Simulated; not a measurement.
# How the lattice of Mo takes up heat

Mo in the cubic space group Im3̄m, a = 3.130 Å. The phonons behind the curve were computed with PBEsol by linear response on a 4 × 4 × 4 mesh of wavevectors, at the computed lattice constants.

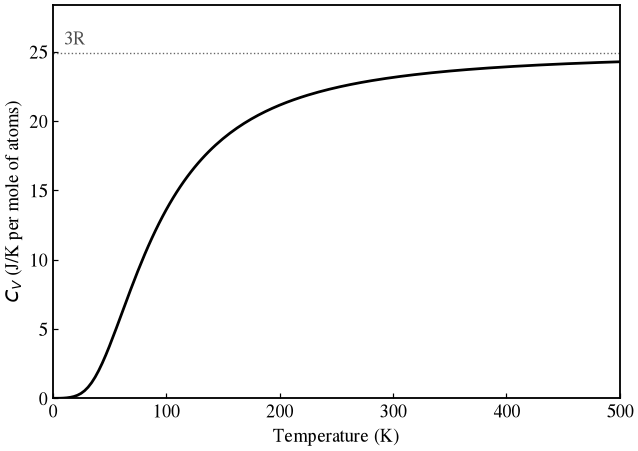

At 300 K the heat capacity is 23.1 J/K per mole of atoms, 93 % of the classical 3R = 24.9. It passes half of the classical value at 93 K. The highest phonon frequency is 269 cm⁻¹, which corresponds to 387 K: far below that temperature the stiffest modes are hardly excited. All of this is harmonic, at constant volume.

Cost of the run (DFPT phonons, PBEsol, Mo, 1 atom, k-mesh 20×20×20, cutoff 420 eV, q-mesh 4×4×4): 100 s of wall time on 4 threads of Arm Neoverse V2, shared host.
